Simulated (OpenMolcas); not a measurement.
**Mn⁴⁺: multiconfigurational calculation**

- system: Mn⁴⁺, among 6 point charges of −2 e at 1.78 Å, trigonal prism (D3h), axial distortion 1.15, whose field is part of the energies.
- method: state-averaged CASSCF, active space 3 electrons in the shell 3d, basis ANO-RCC-VDZP, DKH2 scalar Hamiltonian, spin-orbit coupling by RASSI with atomic mean-field integrals (OpenMolcas)

### Key numbers

| quantity | value |
| --- | --- |
| outcome | converged |
| energy of the lowest spin-free term | −1167.83348 hartree |
| energy of the lowest spin-orbit level | −1167.83583 hartree |
| largest spread among components of a term | 0.1 cm⁻¹ |
| hardware | 1 CPU thread, shared host |
| wall time | 6.9 s |

### Notes

Without dynamic correlation the splittings between terms come out too large, often by 20 to 50 %. Limits: point charges lack covalency, field too small at true ligand charges.

### Input file
```
&GATEWAY
Coord
1

Mn 0.0 0.0 0.0
Basis=ANO-RCC-VDZP
Group=NoSym
NoMove
AngMom=0.0 0.0 0.0
AMFI
XField
6 Angstrom 0
1.483716 0.000000 0.983354 -2.000000
-0.741858 1.284936 0.983354 -2.000000
-0.741858 -1.284936 0.983354 -2.000000
1.483716 0.000000 -0.983354 -2.000000
-0.741858 1.284936 -0.983354 -2.000000
-0.741858 -1.284936 -0.983354 -2.000000
&SEWARD
&RASSCF
FileOrb=start.orb
Symmetry=1
Spin=4
nActEl=3 0 0
Inactive=9
Ras2=5
CIRoot=10 10 1
SDav=10
CIMx=300
Iter=120 100
PrWF=0.3
OrbListing=Nothing
MaxOrb=0
>>> COPY $Project.JobIph JOB001
&RASSCF
FileOrb=start.orb
Symmetry=1
Spin=2
nActEl=3 0 0
Inactive=9
Ras2=5
CIRoot=40 40 1
SDav=40
CIMx=300
Iter=120 100
PrWF=0.3
OrbListing=Nothing
MaxOrb=0
>>> COPY $Project.JobIph JOB002
&RASSI
NrOfJobIphs=2 10 40
1 2 3 4 5 6 7 8 9 10
1 2 3 4 5 6 7 8 9 10 11 12 13 14 15 16 17 18 19 20 21 22 23 24 25 26 27
28 29 30 31 32 33 34 35 36 37 38 39 40
IphNames
JOB001
JOB002
EJob
SpinOrbit
DIPRint=1.0
SOCoupling=1000.0
Subsets=2
Property=9
'ANGMOM' 1 'ANGMOM' 2 'ANGMOM' 3 'MLTPL  1' 1 'MLTPL  1' 2 'MLTPL  1' 3
'AMFI' 1 'AMFI' 2 'AMFI' 3
SOProperty=3
'ANGMOM' 1 'ANGMOM' 2 'ANGMOM' 3
```

The file start.orb holds starting orbitals from an earlier step. A driver script formed the levels outside the program, from RASSI's spin-orbit matrix and the active-space energies, averaged over the components of each term or state.

### Log (extracts)
```
--- SEWARD ---
Basis set label: MN.ANO-RCC...5S4P2D1F.

      Electronic valence basis set:
      ------------------
      Associated Effective Charge  25.000000 au
      Associated Actual Charge     25.000000 au
      Nuclear Model: Point charge

      Shell  nPrim  nBasis  Cartesian Spherical Contaminant
         s      21       5        X
         p      15       4        X
         d      10       2                 X
         f       6       1                 X
                  Relativistic Douglas-Kroll-Hess integrals:
                    - DKH order of Hamiltonian: 2
                    - DKH order of Properties : 0
                  Atomic mean-field integrals
--- RASSCF ---
Wave function specifications:
      -----------------------------

      Number of closed shell electrons          18
      Number of electrons in active shells       3
      Max number of holes in RAS1 space          0
      Max nr of electrons in RAS3 space          0
      Number of inactive orbitals                9
      Number of active orbitals                  5
      Number of secondary orbitals              20
      Spin quantum number                      1.5
      State symmetry                             1
Orbital specifications:
      -----------------------

      Symmetry species                           1
                                                 a
      Frozen orbitals                            0
      Inactive orbitals                          9
      Active orbitals                            5
      RAS1 orbitals                              0
      RAS2 orbitals                              5
      RAS3 orbitals                              0
      Secondary orbitals                        20
      Deleted orbitals                           0
      Number of basis functions                 34
      Number of CSFs                            10
      Number of root(s) required                10
      Iter CI   SX   CI       RASSCF       Energy    max ROT     max BLB   max BLB  Level Ln srch  Step   QN
          iter iter root      energy       change     param      element    value   shift minimum  type update
 Nr of preliminary CI iterations:   1
      Total energies have been shifted. Add                -1000.00 au
        1   1    8    0  -167.39800104    0.00E+00  -2.38E-01*   8  21 1 -5.95E-01*  0.00   0.00    SX    NO
        2   1    8    0  -167.78354810   -3.86E-01* -3.81E-02    9  22 1  2.11E-01*  0.27   0.00    SX    NO
        3   1    8    0  -167.79844716   -1.49E-02* -1.72E-02    8  21 1 -2.94E-02*  0.19   0.00    SX    NO
        4   1    8    0  -167.79949058   -1.04E-03* -4.85E-03    9  22 1  1.43E-02*  0.21   0.00    SX    NO
        5   1    7    0  -167.79960407   -1.13E-04* -1.27E-03    7  20 1 -4.08E-03*  0.21   0.76    QN   YES
        6   1    6    0  -167.79961773   -1.37E-05*  2.92E-04    7  14 1  1.71E-04*  0.21   1.00    QN   YES
        7   1    5    0  -167.79961776   -2.96E-08*  1.23E-04    7  14 1  5.92E-05   0.21   0.72    QN   YES
        8   1    4    0  -167.79961777   -1.32E-08* -6.12E-06    8  10 1 -1.53E-05   0.21   1.09    QN   YES
        9   1    3    0  -167.79961777   -2.42E-10  -7.11E-07    8  10 1 -1.53E-06   0.21   1.07    QN   YES
      Convergence after  9 iterations
       10   1    3    0  -167.79961777   -2.96E-12  -7.11E-07    9  22 1 -1.82E-07   0.21   1.07    QN   YES
      Natural orbitals and occupation numbers for root  1
      sym 1:   0.807004   0.192996   1.000000   0.807004   0.192996
      Natural orbitals and occupation numbers for root  2
      sym 1:   0.500000   0.500000   1.000000   0.500000   0.500000
      Natural orbitals and occupation numbers for root  3
      sym 1:   0.500000   0.500000   1.000000   0.500000   0.500000
::    RASSCF root number  1 Total energy:  -1167.83347632
::    RASSCF root number  2 Total energy:  -1167.83271356
::    RASSCF root number  3 Total energy:  -1167.83266469
::    RASSCF root number  4 Total energy:  -1167.82767904
::    RASSCF root number  5 Total energy:  -1167.82767904
::    RASSCF root number  6 Total energy:  -1167.81769188
::    RASSCF root number  7 Total energy:  -1167.81769187
::    RASSCF root number  8 Total energy:  -1167.74086516
::    RASSCF root number  9 Total energy:  -1167.73285808
::    RASSCF root number 10 Total energy:  -1167.73285808
--- RASSCF ---
Wave function specifications:
      -----------------------------

      Number of closed shell electrons          18
      Number of electrons in active shells       3
      Max number of holes in RAS1 space          0
      Max nr of electrons in RAS3 space          0
      Number of inactive orbitals                9
      Number of active orbitals                  5
      Number of secondary orbitals              20
      Spin quantum number                      0.5
      State symmetry                             1
Orbital specifications:
      -----------------------

      Symmetry species                           1
                                                 a
      Frozen orbitals                            0
      Inactive orbitals                          9
      Active orbitals                            5
      RAS1 orbitals                              0
      RAS2 orbitals                              5
      RAS3 orbitals                              0
      Secondary orbitals                        20
      Deleted orbitals                           0
      Number of basis functions                 34
      Number of CSFs                            40
      Number of root(s) required                40
      Iter CI   SX   CI       RASSCF       Energy    max ROT     max BLB   max BLB  Level Ln srch  Step   QN
          iter iter root      energy       change     param      element    value   shift minimum  type update
 Nr of preliminary CI iterations:   1
      Total energies have been shifted. Add                -1000.00 au
        1   1    7    0  -167.66627764    0.00E+00  -1.44E-02   12  25 1 -1.19E-02*  0.21   0.00    SX    NO
        2   1    7    0  -167.66703851   -7.61E-04* -2.16E-03    9  21 1 -1.10E-02*  0.19   0.00    SX    NO
        3   1    7    0  -167.66708429   -4.58E-05* -1.06E-03    7  22 1  2.11E-03*  0.20   0.00    SX    NO
        4   1    7    0  -167.66708860   -4.31E-06* -2.98E-04    7  22 1 -8.95E-04*  0.19   0.00    SX    NO
        5   1    6    0  -167.66708905   -4.50E-07* -7.91E-05    7  22 1  2.67E-04*  0.19   0.75    QN   YES
        6   1    4    0  -167.66708911   -5.58E-08*  2.10E-05    9  10 1  4.76E-06   0.19   1.00    QN   YES
        7   1    4    0  -167.66708911   -1.12E-10   7.43E-06   12  16 1 -2.51E-06   0.19   0.69    QN   YES
      Convergence after  7 iterations
        8   1    4    0  -167.66708911   -4.21E-11   7.43E-06    9  10 1  6.26E-07   0.19   0.69    QN   YES
      Natural orbitals and occupation numbers for root  1
      sym 1:   0.310200   0.227005   1.421007   0.816727   0.225061
      Natural orbitals and occupation numbers for root  2
      sym 1:   0.816720   0.225061   1.421010   0.310204   0.227005
      Natural orbitals and occupation numbers for root  3
      sym 1:   0.608611   0.500000   0.782778   0.608611   0.500000
::    RASSCF root number  1 Total energy:  -1167.74168611
::    RASSCF root number  2 Total energy:  -1167.74168611
::    RASSCF root number  3 Total energy:  -1167.73674781
::    RASSCF root number  4 Total energy:  -1167.73660957
::    RASSCF root number  5 Total energy:  -1167.73575568
::    RASSCF root number  6 Total energy:  -1167.73575568
::    RASSCF root number  7 Total energy:  -1167.73424841
::    RASSCF root number  8 Total energy:  -1167.73298197
::    RASSCF root number  9 Total energy:  -1167.73298197
::    RASSCF root number 10 Total energy:  -1167.71203509
::    RASSCF root number 11 Total energy:  -1167.71203509
::    RASSCF root number 12 Total energy:  -1167.71034847
::    RASSCF root number 13 Total energy:  -1167.70658846
::    RASSCF root number 14 Total energy:  -1167.70658823
::    RASSCF root number 15 Total energy:  -1167.70480776
::    RASSCF root number 16 Total energy:  -1167.70480775
::    RASSCF root number 17 Total energy:  -1167.70184085
::    RASSCF root number 18 Total energy:  -1167.70184085
::    RASSCF root number 19 Total energy:  -1167.69902127
::    RASSCF root number 20 Total energy:  -1167.69902127
::    RASSCF root number 21 Total energy:  -1167.69736922
::    RASSCF root number 22 Total energy:  -1167.69603189
::    RASSCF root number 23 Total energy:  -1167.69603189
::    RASSCF root number 24 Total energy:  -1167.69194877
::    RASSCF root number 25 Total energy:  -1167.69194877
::    RASSCF root number 26 Total energy:  -1167.69108823
::    RASSCF root number 27 Total energy:  -1167.68972435
::    RASSCF root number 28 Total energy:  -1167.68972435
::    RASSCF root number 29 Total energy:  -1167.61650233
::    RASSCF root number 30 Total energy:  -1167.61543552
--- RASSI ---
SPIN-FREE ENERGIES:
  (Shifted by EMIN (a.u.) =      -1167.8334763226)

 SF State       Relative EMIN(au)   Rel lowest level(eV)    D:o, cm**(-1)      L_eff

     1             0.0000000000        0.0000000000              0.0000         3.0
     2             0.0007627579        0.0207557004            167.4060         3.0
     3             0.0008116296        0.0220855673            178.1321         3.0
     4             0.0057972840        0.1577521350           1272.3568         3.0
     5             0.0057972874        0.1577522278           1272.3575         3.0
     6             0.0157844460        0.4295166560           3464.2855         3.0
     7             0.0157844489        0.4295167368           3464.2861         3.0
    11             0.0917902080        2.4977388033          20145.6221         4.0
    12             0.0917902095        2.4977388446          20145.6224         4.0
     8             0.0926111621        2.5200781027          20325.8007         1.0
    13             0.0967285078        2.6321167867          21229.4536         4.0
    14             0.0968667486        2.6358785106          21259.7939         4.0
    15             0.0977206445        2.6591142021          21447.2024         4.0
    16             0.0977206461        2.6591142451          21447.2028         4.0
    17             0.0992279091        2.7001289617          21778.0088         4.0
    18             0.1004943545        2.7345906968          22055.9614         4.1
    19             0.1004943545        2.7345906968          22055.9614         4.1
     9             0.1006182408        2.7379618129          22083.1513         1.0
    10             0.1006182452        2.7379619346          22083.1523         1.0
    20             0.1214412314        3.3045842542          26653.2695         3.4
    21             0.1214412348        3.3045843457          26653.2702         3.4
    22             0.1231278506        3.3504795011          27023.4396         3.9
    23             0.1268878597        3.4527945602          27848.6662         5.0
    24             0.1268880903        3.4528008346          27848.7168         5.0
    25             0.1286685671        3.5012500760          28239.4863         4.8
    26             0.1286685681        3.5012501036          28239.4865         4.8
    27             0.1316354709        3.5819836423          28890.6464         4.9
    28             0.1316354709        3.5819836423          28890.6464         4.9
    29             0.1344550500        3.6587082986          29509.4725         3.3
    30             0.1344550507        3.6587083160          29509.4727         3.3
    31             0.1361071045        3.7036629904          29872.0566         3.1
    32             0.1374444350        3.7400536074          30165.5667         5.0
    33             0.1374444350        3.7400536074          30165.5667         5.0
    34             0.1415275509        3.8511608529          31061.7071         2.4
    35             0.1415275514        3.8511608656          31061.7072         2.4
    36             0.1423880975        3.8745775186          31250.5752         2.1
    37             0.1437519736        3.9116904763          31549.9114         2.4
    38             0.1437519746        3.9116905045          31549.9116         2.4
    39             0.2169739949        5.9041631804          47620.2875         3.0
    40             0.2180407994        5.9331924098          47854.4241         3.0
Eigenvalues of complex Hamiltonian:
   -----------------------------------
  (Shifted by EMIN (a.u.) =      -1167.8334763226)

 SO State       Relative EMIN(au)   Rel lowest level(eV)    D:o, cm**(-1)     J-value

     1            -0.0023584198        0.0000000000              0.0000         1.5
     2            -0.0023584198        0.0000000000              0.0000         1.5
     3            -0.0014772830        0.0239769534            193.3872         2.4
     4            -0.0014772830        0.0239769534            193.3872         2.4
     5            -0.0006421262        0.0467027279            376.6829         2.7
     6            -0.0006421262        0.0467027279            376.6829         2.7
     7            -0.0003981312        0.0533421707            430.2336         1.9
     8            -0.0003981312        0.0533421707            430.2336         1.9
     9             0.0015990598        0.1076885066            868.5664         2.0
    10             0.0015990598        0.1076885066            868.5664         2.0
    11             0.0036231910        0.1627679217           1312.8118         1.7
    12             0.0036231910        0.1627679217           1312.8118         1.7
    13             0.0049000374        0.1975126823           1593.0472         3.1
    14             0.0049000374        0.1975126823           1593.0472         3.1
    15             0.0061774776        0.2322736002           1873.4129         3.4
    16             0.0061774776        0.2322736002           1873.4129         3.4
    17             0.0062630236        0.2346014261           1892.1881         3.9
    18             0.0062630236        0.2346014261           1892.1881         3.9
    19             0.0063963901        0.2382305127           1921.4587         2.8
    20             0.0063963901        0.2382305127           1921.4587         2.8
    21             0.0141478711        0.4491590569           3622.7121         3.0
    22             0.0141478711        0.4491590569           3622.7121         3.0
    23             0.0156172981        0.4891442020           3945.2141         3.4
    24             0.0156172981        0.4891442020           3945.2141         3.4
    25             0.0168016775        0.5213728069           4205.1553         3.3
    26             0.0168016775        0.5213728069           4205.1553         3.3
    27             0.0177502915        0.5471859087           4413.3520         2.7
    28             0.0177502915        0.5471859087           4413.3520         2.7
    29             0.0902653123        2.5204201507          20328.5595         3.5
    30             0.0902653123        2.5204201507          20328.5595         3.5
    31             0.0921957212        2.5729492512          20752.2352         1.3
    32             0.0921957212        2.5729492512          20752.2352         1.3
    33             0.0922631146        2.5747831198          20767.0264         1.6
    34             0.0922631146        2.5747831198          20767.0264         1.6
    35             0.0927568387        2.5882180373          20875.3863         3.2
    36             0.0927568387        2.5882180373          20875.3863         3.2
    37             0.0958961364        2.6736426776          21564.3825         3.3
    38             0.0958961364        2.6736426776          21564.3825         3.3
    39             0.0965061301        2.6902414532          21698.2606         3.7
    40             0.0965061301        2.6902414532          21698.2606         3.7
    41             0.0971347568        2.7073472561          21836.2282         2.4
Weights of the five most important spin-orbit-free states for each spin-orbit state.

 SO State  Total energy (au)           Spin-free states, spin, and weights
 -------------------------------------------------------------------------------------------------------
    1        -0.002358       2 1.5  0.4994    3 1.5  0.4913    6 1.5  0.0035    7 1.5  0.0035    1 1.5  0.0007
    2        -0.002358       2 1.5  0.4994    3 1.5  0.4913    6 1.5  0.0035    7 1.5  0.0035    1 1.5  0.0007
    3        -0.001477       1 1.5  0.8211    4 1.5  0.0883    5 1.5  0.0883    6 1.5  0.0007    7 1.5  0.0007
    4        -0.001477       1 1.5  0.8211    4 1.5  0.0883    5 1.5  0.0883    6 1.5  0.0007    7 1.5  0.0007
    5        -0.000642       1 1.5  0.9135    5 1.5  0.0417    4 1.5  0.0417    2 1.5  0.0007    3 1.5  0.0007
    6        -0.000642       1 1.5  0.9135    5 1.5  0.0417    4 1.5  0.0417    2 1.5  0.0007    3 1.5  0.0007
    7        -0.000398       2 1.5  0.5067    3 1.5  0.4827    7 1.5  0.0047    6 1.5  0.0047    4 1.5  0.0004
    8        -0.000398       2 1.5  0.5067    3 1.5  0.4827    7 1.5  0.0047    6 1.5  0.0047    4 1.5  0.0004
    9         0.001599       3 1.5  0.5083    2 1.5  0.4843    6 1.5  0.0035    7 1.5  0.0035   18 0.5  0.0001
   10         0.001599       3 1.5  0.5083    2 1.5  0.4843    6 1.5  0.0035    7 1.5  0.0035   18 0.5  0.0001
   11         0.003623       3 1.5  0.5035    2 1.5  0.4955   19 0.5  0.0005   18 0.5  0.0005   28 0.5  0.0000
   12         0.003623       3 1.5  0.5035    2 1.5  0.4955   19 0.5  0.0005   18 0.5  0.0005   28 0.5  0.0000
```

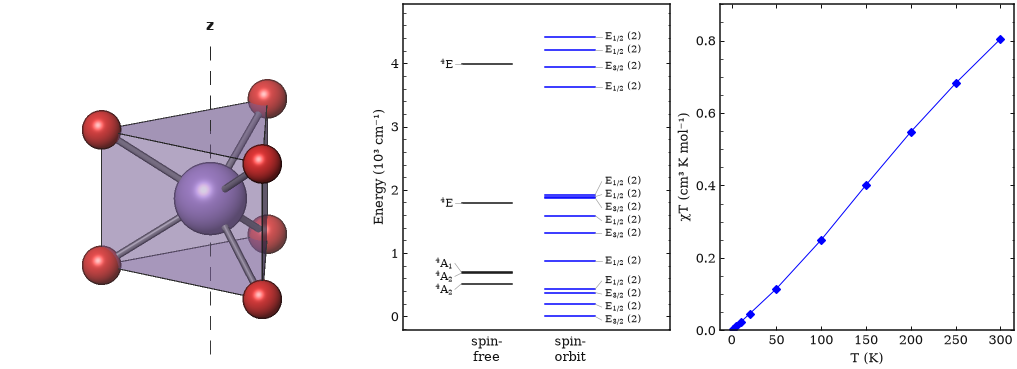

Mn⁴⁺ (3d³) among 6 point charges of −2 e at 1.78 Å, arranged as: trigonal prism (D3h), axial distortion 1.15, with its levels and susceptibility. Labels give the representation in O, Td, D4 or D3 as the site allows (double group for half-integer spin) where it could be assigned and, in brackets, the degeneracy; spin-free states, where drawn, share the zero of the spin-orbit levels. Powder susceptibility by Van Vleck's formula. The ground level is E₃/₂, a Kramers doublet, 100 % from states of spin multiplicity 4. Its principal g values are all close to zero. The next level lies at 193 cm⁻¹ (E₁/₂). The lowest spin-free state is ⁴A₂, from the free-ion F term; of the same spin there follow at 167 cm⁻¹ (⁴A₂), 178 cm⁻¹ (⁴A₁) and 1,270 cm⁻¹ (⁴E) above it. χT is close to 0 cm³ K mol⁻¹ at 2 K and 0.804 at 300 K, an effective moment of 2.54 μB.
